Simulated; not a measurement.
# The (110) face of bcc W (8-atom slab): surface electronic structure

Wanted: the bands by layer, the work function or ionisation potential, and valence spectra of the (110) face of bcc W (8-atom slab). Spin–orbit coupling is left out of the bands unless a step names it.

From the literature, measured:
- Work function, clean W(110), literature thermionic value: 5.25 eV (thermionic emission (literature); single crystal used for calibration; Literature thermionic value used here to calibrate the spectrometer). Quoted in “Viable thermionic emission from graphene-covered metals”, 2012, arxiv:1204.5260.
- Work function, clean W(110): 5.22 eV (Literature experimental value quoted in the paper's theory part, without source or temperature). Quoted in “Observation of hydrogen-induced Dzyaloshinskii-Moriya interaction and reversible switching of magnetic chirality”, 2021, arxiv:2103.01166.
- Band energy, binding energy below Fermi level of the linear surface-band crossing at kx = 0.80 A^-1, ky = 0 (a figure caption prints 0.84 eV instead): 0.96 eV (spin-resolved time-of-flight momentum microscopy (ARPES); clean W(110) single-crystal surface; Paper is inconsistent: a figure caption reportedly prints 0.84 eV for this crossing; described as an anomalous surface resonance.). “Spin texture of time-reversal symmetry invariant surface states on W(110)”, 2016, pmc:4942615.

Program: an electronic-structure code. Level of theory: DFT, PBEsol, plane-wave PAW, scalar-relativistic; PAW set soft_1. Results are calculated unless marked as measured.

In doubt: too few empty bands were carried, so the values of those runs are not to be relied on.

### Step 1. The structure

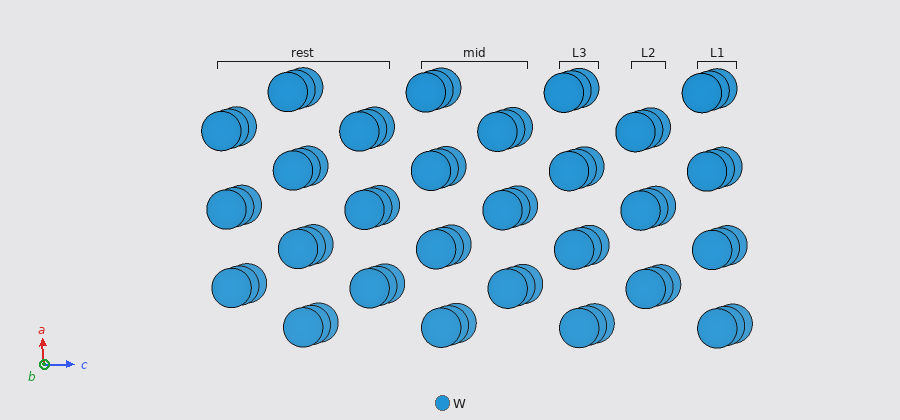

Start, viewed from the side, with the c axis across the page; tungsten blue. 3×2×1 cells are drawn. Some periodic images of atoms are drawn too.

The cell holds 8 atoms: 8 W. Its edges and angles: a = 3.165 Å, b = 2.741 Å, c = 29.666 Å, α = 90.0°, β = 90.0°, γ = 54.7°. It derives from W. How the cell was made: stoichiometric; both faces alike; layers: 8. Regions: L1, 1 atom (1 W); L2, 1 atom (1 W); L3, 1 atom (1 W); mid, 2 atoms (2 W); rest, 3 atoms (3 W). Vacuum lies along c.

### Step 2. Relaxation

The cut or typed positions aren't at rest, and spectra shift with geometry, so the relaxation comes first. 2 atoms are held to stand for the bulk.

Contents of input.yaml:

```yaml
crystal:
  lattice:
    - [3.165, 0.0, 0.0]
    - [1.5825, 2.2379929625, 0.0]
    - [0.0, 0.0, 29.6659507372]
  atoms:
    - { symbol: W, position: [0.0, 0.0, 0.76403925] }
    - { symbol: W, position: [0.5, 0.0, 0.688599464] }
    - { symbol: W, position: [0.0, 0.0, 0.613159678] }
    - { symbol: W, position: [0.5, 0.0, 0.537719893] }
    - { symbol: W, position: [0.0, 0.0, 0.462280107] }
    - { symbol: W, position: [0.5, 0.0, 0.386840322] }
    - { symbol: W, position: [0.0, 0.0, 0.311400536] }
    - { symbol: W, position: [0.5, 0.0, 0.23596075] }
kpoints:
  mp_grid: { grid: [14, 14, 1] }
scf:
  occupations: { method: fermi_dirac, width: 0.05 }
  n_extra_bands: 8
hamiltonian:
  xc: pbesol
  pseudopotentials: { kind: paw, paw: { folder: soft_1 }, xc_functional: pbe }
output:
  forces: true
  write_potential: true
  volumetric_format: []
relax:
  f_tol: 0.03
  max_steps: 45
  constraints: [{ sites: [3, 4] }]
```

Started as:

```console
$ dft run input.yaml --threads 4 --pin off --max-ram 11264MiB --backend cpu --events-out ev --progress --plain --runs-dir out
```

Numbers of over 12 decimals in the logs are rounded to 6 here.

The log of the run:

```text
scf.n_extra_bands = 8 over 56 filled bands (N_el = 112.0): the run solves 64 bands
Engine: dft, aarch64-unknown-linux-gnu
Pseudopotentials: kind: paw
Pseudopotential: W, paw, valence charge 14, recommended cutoff 420 eV (normal), soft_1/W.paw
Functional definition: PBEsol
  exchange = pbesol_x
  correlation = pbesol_c
Crystal: 8 atoms, lattice volume = 210.131 Å³
Basis set: ecut = 420 eV, 4153 PW (Γ), exchange–correlation on 48×40×400 points (8 copies of the dense FFT grid, shifted against one another)
Bands: 64, of which v1, the nominal top of the filled ones, is band 56 counted from 1 (55 counted from 0)
Symmetry: 8 space group operations
Space group: Cmme (ITA 67), of the structure as read, at distance tolerance 5.9e-5 Å
k-points: 57 of 196
Non-local potential: W, projectors of the file, l = 0: 3, l = 1: 2, l = 2: 2, l = 3: 1
PAW form: soft (Blöchl's): semilocal exchange-correlation on the pseudo side does not see the compensation charge
PAW frozen core: W, regenerated for the run's functional, and the local potential with it (the file was generated under x = pbe(κ = 0.804, μ = 0.219515), c = pbe(β = 0.066725))
PAW one-centre angular grid: W, 590 points (default); XC on 64 Gauss nodes
Initial density: superposition of atomic densities (neutral atoms: chi_scale 0, normalization atom)
Initial wavefunctions: pseudopotential atomic-orbital guess
Functional: x = pbesol(κ = 0.804, μ = 0.123457), c = pbesol(β = 0.046)
SCF iter   1: F=—  HF=-82060.344517 eV  |F-HF|=—  |Δ(HF+E_count)|=         —  Δρ=5.29e-2  dr2=3.53e1  ethr=3.10e-3  ⟨swp⟩=9.4  Hψ=17718  notcnv=0  defer=1
preconditioner: auto → LDOS  [metal: Δε(μ)=0.028 eV  Ē_g=4.929 eV  σ=0.050 eV  W_gap=0.14  n_scr=34 (ndim 8)  ℏωp=17.7 eV  f_vac=0.343  D(μ)=4.85/eV (n_scr^D=18)  β→1.0]
SCF iter   2: F=—  HF=-82058.355354 eV  |F-HF|=—  |Δ(HF+E_count)|=    1.99e0  Δρ=2.72e-2  dr2=7.48e0  ethr=3.10e-3  ⟨swp⟩=4.5  Hψ=9378  notcnv=0  defer=33
SCF iter   3: F=—  HF=-82057.501806 eV  |F-HF|=—  |Δ(HF+E_count)|=   8.54e-1  Δρ=6.54e-3  dr2=2.70e-1  ethr=3.10e-3  ⟨swp⟩=3.6  Hψ=7527  notcnv=0  defer=32
SCF iter   4: F=—  HF=-82057.434153 eV  |F-HF|=—  |Δ(HF+E_count)|=   6.77e-2  Δρ=1.89e-3  dr2=1.71e-2  ethr=2.41e-4  ⟨swp⟩=3.4  Hψ=7914  notcnv=0  defer=33
SCF iter   5: F=—  HF=-82057.432348 eV  |F-HF|=—  |Δ(HF+E_count)|=   1.80e-3  Δρ=6.42e-4  dr2=1.58e-3  ethr=1.53e-5  ⟨swp⟩=2.7  Hψ=6240  notcnv=0  defer=32
SCF iter   6: F=—  HF=-82057.432350 eV  |F-HF|=—  |Δ(HF+E_count)|=   1.58e-6  Δρ=2.02e-4  dr2=1.92e-4  ethr=1.41e-6  ⟨swp⟩=2.9  Hψ=6649  notcnv=0  defer=29
SCF iter   7: F=—  HF=-82057.432360 eV  |F-HF|=—  |Δ(HF+E_count)|=   9.59e-6  Δρ=7.47e-5  dr2=3.93e-5  ethr=1.71e-7  ⟨swp⟩=2.5  Hψ=5694  notcnv=0  defer=29
SCF iter   8: F=-82057.432368 eV  HF=-82057.432369 eV  |F-HF|=4.38e-7  |Δ(HF+E_count)|=   8.96e-6  Δρ=2.64e-5  dr2=3.10e-6  ethr=2.01e-8  ⟨swp⟩=14.6  Hψ=34415  notcnv=0
WARN: the highest band holds 8.541e-3 of 2 at k-index 3, k = (0.0000, 0.2143, 0.0000), over the threshold 1e-3 (by scf.eigensolver.empty_state_threshold) — raise scf.n_extra_bands (try 72 bands in all)
SCF 1 converged in 8 iterations: F = -82057.432368 eV  dr2 = 3.10e-6
  Residual-converged pass: ⟨swp⟩=1.0  Hψ=3877  notcnv=0  max |occ|·‖R‖ = 7.1e-9 eV (tolerance 1.0e-8 eV)  dr2=3.10e-6  dr2_onsite=1.94e-8  max |Δocc| = 6.3e-10
  greatest PAW one-centre occupation: 0.999 electrons in one spin orbital (limit 2), on the W atom at site 4 (counted from 0), in its partial waves of l = 0
relax step   1: F+E_penalty+E_count = -82057.43236813 eV  Δ(F+E_penalty+E_count) = +0.000e0 eV  max|allowed force component| = 8.161e-1 eV/Å  Δτ_max = 0.0000 Å  (8 SCF iters, dr2 threshold 2.25e-5 eV, accepted)
Initial density: handed on by an earlier stage of this run
Initial wavefunctions: those handed on with the density
iter 1 solved again at ethr=1.71e-3 eV; its pass at ethr=3.10e-3 eV (dr2=1.91e0 eV) is discarded
SCF iter   1: F=—  HF=-82057.553220 eV  |F-HF|=—  |Δ(HF+E_count)|=         —  Δρ=1.57e-2  dr2=1.90e0  ethr=1.71e-3  ⟨swp⟩=1.5  Hψ=13551  notcnv=0  defer=7
preconditioner: auto → LDOS  [metal: Δε(μ)=0.005 eV  Ē_g=4.753 eV  σ=0.050 eV  W_gap=0.02  n_scr=34 (ndim 8)  ℏωp=17.7 eV  f_vac=0.361  D(μ)=4.23/eV (n_scr^D=18)  β→1.0]
SCF iter   2: F=—  HF=-82057.494250 eV  |F-HF|=—  |Δ(HF+E_count)|=   5.90e-2  Δρ=1.04e-2  dr2=1.02e0  ethr=1.70e-3  ⟨swp⟩=3.8  Hψ=8027  notcnv=0  defer=18
SCF iter   3: F=—  HF=-82057.331341 eV  |F-HF|=—  |Δ(HF+E_count)|=   1.63e-1  Δρ=2.38e-3  dr2=3.53e-2  ethr=9.11e-4  ⟨swp⟩=3.2  Hψ=6449  notcnv=0  defer=35
SCF iter   4: F=—  HF=-82057.323049 eV  |F-HF|=—  |Δ(HF+E_count)|=   8.29e-3  Δρ=7.13e-4  dr2=1.94e-3  ethr=3.16e-5  ⟨swp⟩=3.1  Hψ=7272  notcnv=0  defer=34
SCF iter   5: F=—  HF=-82057.323221 eV  |F-HF|=—  |Δ(HF+E_count)|=   1.73e-4  Δρ=2.57e-4  dr2=2.99e-4  ethr=1.73e-6  ⟨swp⟩=2.5  Hψ=5791  notcnv=0  defer=34
SCF iter   6: F=—  HF=-82057.323287 eV  |F-HF|=—  |Δ(HF+E_count)|=   6.55e-5  Δρ=9.04e-5  dr2=4.96e-5  ethr=2.67e-7  ⟨swp⟩=2.8  Hψ=6029  notcnv=0  defer=34
SCF iter   7: F=-82057.323294 eV  HF=-82057.323293 eV  |F-HF|=1.26e-6  |Δ(HF+E_count)|=   5.90e-6  Δρ=2.60e-5  dr2=1.99e-6  ethr=3.72e-8  ⟨swp⟩=14.3  Hψ=38012  notcnv=0
SCF 2 converged in 7 iterations: F = -82057.323294 eV  dr2 = 1.99e-6
  Residual-converged pass: ⟨swp⟩=1.0  Hψ=3876  notcnv=0  max |occ|·‖R‖ = 7.0e-9 eV (tolerance 1.0e-8 eV)  dr2=1.99e-6  dr2_onsite=1.08e-8  max |Δocc| = 1.3e-11
  greatest PAW one-centre occupation: 0.999 electrons in one spin orbital (limit 2), on the W atom at site 6 (counted from 0), in its partial waves of l = 0
relax step   2: F+E_penalty+E_count = -82057.32329394 eV  Δ(F+E_penalty+E_count) = +1.091e-1 eV  max|allowed force component| = 1.623e0 eV/Å  Δτ_max = 0.1946 Å  (7 SCF iters, dr2 threshold 4.16e-5 eV, rejected (line search))
iter 1 solved again at ethr=5.19e-4 eV; its pass at ethr=3.10e-3 eV (dr2=5.82e-1 eV) is discarded
SCF iter   1: F=—  HF=-82057.577092 eV  |F-HF|=—  |Δ(HF+E_count)|=         —  Δρ=8.62e-3  dr2=5.74e-1  ethr=5.19e-4  ⟨swp⟩=2.0  Hψ=12158  notcnv=0  defer=30
preconditioner: auto → LDOS  [metal: Δε(μ)=0.013 eV  Ē_g=4.634 eV  σ=0.050 eV  W_gap=0.07  n_scr=34 (ndim 8)  ℏωp=17.7 eV  f_vac=0.355  D(μ)=4.49/eV (n_scr^D=18)  β→1.0]
SCF iter   2: F=—  HF=-82057.551917 eV  |F-HF|=—  |Δ(HF+E_count)|=   2.52e-2  Δρ=5.46e-3  dr2=2.81e-1  ethr=5.12e-4  ⟨swp⟩=3.6  Hψ=6741  notcnv=0  defer=33
SCF iter   3: F=—  HF=-82057.510484 eV  |F-HF|=—  |Δ(HF+E_count)|=   4.14e-2  Δρ=1.21e-3  dr2=9.96e-3  ethr=2.51e-4  ⟨swp⟩=3.2  Hψ=7026  notcnv=0  defer=33
SCF iter   4: F=—  HF=-82057.508632 eV  |F-HF|=—  |Δ(HF+E_count)|=   1.85e-3  Δρ=3.29e-4  dr2=4.54e-4  ethr=8.89e-6  ⟨swp⟩=2.8  Hψ=6246  notcnv=0  defer=33
SCF iter   5: F=—  HF=-82057.508640 eV  |F-HF|=—  |Δ(HF+E_count)|=   7.82e-6  Δρ=1.11e-4  dr2=5.26e-5  ethr=4.05e-7  ⟨swp⟩=3.0  Hψ=6500  notcnv=0  defer=33
SCF iter   6: F=—  HF=-82057.508569 eV  |F-HF|=—  |Δ(HF+E_count)|=   7.03e-5  Δρ=3.56e-5  dr2=7.68e-6  ethr=4.70e-8  ⟨swp⟩=2.7  Hψ=5973  notcnv=0  defer=33
SCF iter   7: F=—  HF=-82057.508571 eV  |F-HF|=—  |Δ(HF+E_count)|=   1.48e-6  Δρ=1.25e-5  dr2=6.59e-7  ethr=6.86e-9  ⟨swp⟩=2.4  Hψ=5249  notcnv=0  defer=33
SCF iter   8: F=-82057.508571 eV  HF=-82057.508571 eV  |F-HF|=2.29e-8  |Δ(HF+E_count)|=   5.31e-7  Δρ=2.89e-6  dr2=6.13e-8  ethr=8.93e-11  ⟨swp⟩=12.4  Hψ=29955  notcnv=0
WARN: the highest band holds 3.456e-3 of 2 at k-index 3, k = (0.0000, 0.2143, 0.0000), over the threshold 1e-3 (by scf.eigensolver.empty_state_threshold) — raise scf.n_extra_bands (try 72 bands in all)
SCF 3 converged in 8 iterations: F = -82057.508571 eV  dr2 = 6.13e-8
relax step   3: F+E_penalty+E_count = -82057.50857141 eV  Δ(F+E_penalty+E_count) = -7.620e-2 eV  max|allowed force component| = 2.864e-1 eV/Å  Δτ_max = 0.0947 Å  (8 SCF iters, accepted)
SCF iter   1: F=—  HF=-82057.530336 eV  |F-HF|=—  |Δ(HF+E_count)|=         —  Δρ=5.72e-3  dr2=5.38e-1  ethr=2.88e-3  ⟨swp⟩=3.3  Hψ=6660  notcnv=0  defer=33
preconditioner: auto → LDOS  [metal: Δε(μ)=0.005 eV  Ē_g=4.673 eV  σ=0.050 eV  W_gap=0.03  n_scr=34 (ndim 8)  ℏωp=17.7 eV  f_vac=0.356  D(μ)=4.55/eV (n_scr^D=18)  β→1.0]
SCF iter   2: F=—  HF=-82057.515936 eV  |F-HF|=—  |Δ(HF+E_count)|=   1.44e-2  Δρ=1.42e-3  dr2=2.34e-2  ethr=4.81e-4  ⟨swp⟩=2.3  Hψ=4758  notcnv=0  defer=34
SCF iter   3: F=—  HF=-82057.513035 eV  |F-HF|=—  |Δ(HF+E_count)|=   2.90e-3  Δρ=5.01e-4  dr2=2.44e-3  ethr=2.09e-5  ⟨swp⟩=2.4  Hψ=5355  notcnv=0  defer=34
SCF iter   4: F=—  HF=-82057.512673 eV  |F-HF|=—  |Δ(HF+E_count)|=   3.62e-4  Δρ=8.54e-5  dr2=7.54e-5  ethr=2.18e-6  ⟨swp⟩=2.8  Hψ=5544  notcnv=0  defer=34
SCF iter   5: F=—  HF=-82057.512663 eV  |F-HF|=—  |Δ(HF+E_count)|=   1.04e-5  Δρ=4.09e-5  dr2=1.14e-5  ethr=4.58e-9  ⟨swp⟩=14.6  Hψ=40085  notcnv=0
SCF iter   6: F=-82057.512659 eV  HF=-82057.512662 eV  |F-HF|=2.78e-6  |Δ(HF+E_count)|=   8.86e-7  Δρ=2.01e-5  dr2=3.69e-6  ethr=4.58e-9  ⟨swp⟩=13.3  Hψ=32024  notcnv=0
WARN: the highest band holds 2.523e-3 of 2 at k-index 3, k = (0.0000, 0.2143, 0.0000), over the threshold 1e-3 (by scf.eigensolver.empty_state_threshold) — raise scf.n_extra_bands (try 72 bands in all)
SCF 4 converged in 6 iterations: F = -82057.512659 eV  dr2 = 3.69e-6
  Residual-converged pass: ⟨swp⟩=1.0  Hψ=3877  notcnv=0  max |occ|·‖R‖ = 7.1e-9 eV (tolerance 1.0e-8 eV)  dr2=3.69e-6  dr2_onsite=1.64e-8  max |Δocc| = 1.9e-10
relax step   4: F+E_penalty+E_count = -82057.51265914 eV  Δ(F+E_penalty+E_count) = -4.088e-3 eV  max|allowed force component| = 1.052e-1 eV/Å  Δτ_max = 0.0570 Å  (6 SCF iters, dr2 threshold 5.13e-6 eV, accepted)
SCF iter   1: F=—  HF=-82057.518330 eV  |F-HF|=—  |Δ(HF+E_count)|=         —  Δρ=2.44e-3  dr2=8.75e-2  ethr=9.05e-4  ⟨swp⟩=2.1  Hψ=5559  notcnv=0  defer=34
preconditioner: auto → LDOS  [metal: Δε(μ)=0.013 eV  Ē_g=4.650 eV  σ=0.050 eV  W_gap=0.06  n_scr=34 (ndim 8)  ℏωp=17.7 eV  f_vac=0.355  D(μ)=4.39/eV (n_scr^D=18)  β→1.0]
SCF iter   2: F=—  HF=-82057.516202 eV  |F-HF|=—  |Δ(HF+E_count)|=   2.13e-3  Δρ=6.41e-4  dr2=4.57e-3  ethr=7.82e-5  ⟨swp⟩=2.0  Hψ=4753  notcnv=0  defer=33
SCF iter   3: F=—  HF=-82057.515673 eV  |F-HF|=—  |Δ(HF+E_count)|=   5.29e-4  Δρ=2.49e-4  dr2=5.25e-4  ethr=4.08e-6  ⟨swp⟩=3.3  Hψ=7481  notcnv=0  defer=33
SCF iter   4: F=—  HF=-82057.515535 eV  |F-HF|=—  |Δ(HF+E_count)|=   1.38e-4  Δρ=5.47e-5  dr2=2.36e-5  ethr=4.68e-7  ⟨swp⟩=2.7  Hψ=6600  notcnv=0  defer=33
SCF iter   5: F=-82057.515532 eV  HF=-82057.515532 eV  |F-HF|=8.39e-8  |Δ(HF+E_count)|=   3.31e-6  Δρ=1.65e-5  dr2=1.10e-6  ethr=1.22e-9  ⟨swp⟩=11.7  Hψ=35155  notcnv=0
WARN: the highest band holds 3.082e-3 of 2 at k-index 3, k = (0.0000, 0.2143, 0.0000), over the threshold 1e-3 (by scf.eigensolver.empty_state_threshold) — raise scf.n_extra_bands (try 72 bands in all)
SCF 5 converged in 5 iterations: F = -82057.515532 eV  dr2 = 1.10e-6
relax step   5: F+E_penalty+E_count = -82057.51553171 eV  Δ(F+E_penalty+E_count) = -2.873e-3 eV  max|allowed force component| = 4.369e-3 eV/Å  Δτ_max = 0.0235 Å  (5 SCF iters, dr2 threshold 1.36e-6 eV, accepted)
iter 1 solved again at ethr=9.86e-10 eV; its pass at ethr=3.10e-3 eV (dr2=1.10e-6 eV) is discarded
SCF iter   1: F=—  HF=-82057.515530 eV  |F-HF|=—  |Δ(HF+E_count)|=         —  Δρ=1.65e-5  dr2=1.10e-6  ethr=9.86e-10  ⟨swp⟩=1.2  Hψ=9016  notcnv=0  defer=33
preconditioner: auto → LDOS  [metal: Δε(μ)=0.013 eV  Ē_g=4.653 eV  σ=0.050 eV  W_gap=0.07  n_scr=34 (ndim 8)  ℏωp=17.7 eV  f_vac=0.355  D(μ)=4.44/eV (n_scr^D=18)  β→1.0]
SCF iter   2: F=—  HF=-82057.515532 eV  |F-HF|=—  |Δ(HF+E_count)|=   2.25e-6  Δρ=8.54e-6  dr2=5.43e-7  ethr=9.85e-10  ⟨swp⟩=2.2  Hψ=6001  notcnv=0  defer=33
SCF iter   3: F=—  HF=-82057.515532 eV  |F-HF|=—  |Δ(HF+E_count)|=   1.71e-8  Δρ=6.48e-6  dr2=3.43e-7  ethr=4.85e-10  ⟨swp⟩=2.5  Hψ=6502  notcnv=0  defer=33
SCF iter   4: F=-82057.515532 eV  HF=-82057.515532 eV  |F-HF|=9.24e-9  |Δ(HF+E_count)|=   5.08e-8  Δρ=1.17e-6  dr2=1.15e-8  ethr=8.93e-11  ⟨swp⟩=9.8  Hψ=30797  notcnv=0
WARN: the highest band holds 3.082e-3 of 2 at k-index 3, k = (0.0000, 0.2143, 0.0000), over the threshold 1e-3 (by scf.eigensolver.empty_state_threshold) — raise scf.n_extra_bands (try 72 bands in all)
SCF 6 converged in 4 iterations: F = -82057.515532 eV  dr2 = 1.15e-8
relax step   6: F+E_penalty+E_count = -82057.51553209 eV  Δ(F+E_penalty+E_count) = -3.830e-7 eV  max|allowed force component| = 4.636e-3 eV/Å  Δτ_max = 0.0000 Å  (4 SCF iters, accepted)
NSCF: frozen V_eff on 57 k-points
the search or the solves at the SCF's close seem to have found levels that the self-consistency loop had missed (the run counts 1). By its estimate they hold under 1e-12 electrons; where the run keeps them, the occupations were computed again with them
WARN: The output density's exchange-correlation potential varies sharply where the density is thin. Do not read a vacuum level from v_tot or v_xc, or from such a field of the output density. On a cell that repeats whose density bears no net charge and no dipole along the vacuum's axis use v_es (v_loc + v_h of the components); under efield.dipole_correction with no amplitude use v_es + v_field, which holds any externa [...]
SCF converged after 4 iterations
Free energy (F): -82057.515532 eV
Harris-Foulkes:  -82057.515532 eV  (|F-HF|=9.24e-9)
Internal energy: -82057.478903 eV  (E = F + TS)
E sigma→0 (E₀):  -82057.497218 eV
Entropy (-TS):   -0.036629 eV (-4.579 meV/atom)
Fermi energy:    11.577600 eV
--- Per-component energies (eV) ---
  E_band       = -1882.356285
  E_kinetic    = 3371.476645
  E_local      = -134579.706032  (includes V_loc(G=0)·N_el)
  E_nonlocal   = -181.051597
  E_hartree    = 66334.589323
  E_xc         = -2124.579315
  E_vxc        = -1845.332602  (∫ρ·V_xc dr)
  E_paw        = -67610.429884  (= ΣΔE_a)
  E_vpaw       = -1316.889447  (= ΣTr[D̂ρ^β])
  E_aug_tail   = 0.001190  (compensation charges beyond the density's cutoff)
  E_ewald      = 52730.445906
  E_core_change = 1.774862  (= ΣΔE_core)
  E_smearing   = -0.036629  (= −TS)
  E_closure    = -0.000000  (closes the sum)
  Σ components = -82057.515532   (vs F -82057.515532, Δ=0.00e0)
--- Forces (eV/Å), atoms counted from 1 ---
  atom   1  W      0.00000000     0.00000000     0.00463550
  atom   2  W      0.00000000     0.00000000     0.00255676
  atom   3  W      0.00000000     0.00000000    -0.00094053
  atom   4  W      0.00000000     0.00000000    -0.09100204
  atom   5  W      0.00000000     0.00000000     0.09100204
  atom   6  W      0.00000000     0.00000000     0.00094053
  atom   7  W      0.00000000     0.00000000    -0.00255676
  atom   8  W      0.00000000     0.00000000    -0.00463550
  max |Σ_I F_I| component: 5.20e-18 eV/Å
--- Band table (eV; the first three rows and the last of 57) ---
  k-point 0: bands = [... 52 lower, 10.3500, 10.3663, 10.3680, 10.7396, 10.9861, 11.5044, 11.9174, 12.3280, ... 4 higher]
  k-point 1: bands = [... 52 lower, 10.3708, 10.4067, 10.4994, 10.5613, 10.6656, 11.3597, 11.4122, 11.5622, ... 4 higher]
  k-point 2: bands = [... 52 lower, 10.2580, 10.3679, 10.4933, 10.5666, 10.9043, 11.0203, 11.2212, 11.3295, ... 4 higher]
  k-point 56: bands = [... 52 lower, 9.8863, 10.1213, 10.4789, 10.6481, 11.0014, 11.4405, 12.1091, 12.8330, ... 4 higher]
--- Relaxed structure (6 steps of the walk, 5 accepted, 0 SCFs on fresh bases) ---
  F+E_penalty+E_count = -82057.51553209 eV   max|allowed force component| = 4.636e-3 eV/Å
  atoms:
    - { symbol: W, position: [0, 0.0, 0.760093] }
    - { symbol: W, position: [0.5, 0.0, 0.687863] }
    - { symbol: W, position: [0, 0.0, 0.612624] }
    - { symbol: W, position: [0.5, 0.0, 0.537719893] }
    - { symbol: W, position: [0.0, 0.0, 0.462280107] }
    - { symbol: W, position: [0.5, 0.0, 0.387376] }
    - { symbol: W, position: [0, 0.0, 0.312137] }
    - { symbol: W, position: [0.5, 0.0, 0.239907] }
```

Elapsed: 66 s, on 4 threads of Arm Neoverse V1, shared host; peak memory 0.96 GiB.

(Part 1 of 3 ends here.)

[Logs are printed without paths, hosts, clocks, repeated set-up lines and the standing remarks that a program may print on its own settings, such as how far it seeks lower states.]

[Hosts, paths, dates, database ids (printed as entryN), source tags and the programs' standing remarks are cut or masked in the printed files.]

[Maps of the electrostatic potential energy from the program leave out the sawtooth potential of an applied field or a dipole correction, so their vacuum need not be flat; work functions include it.]
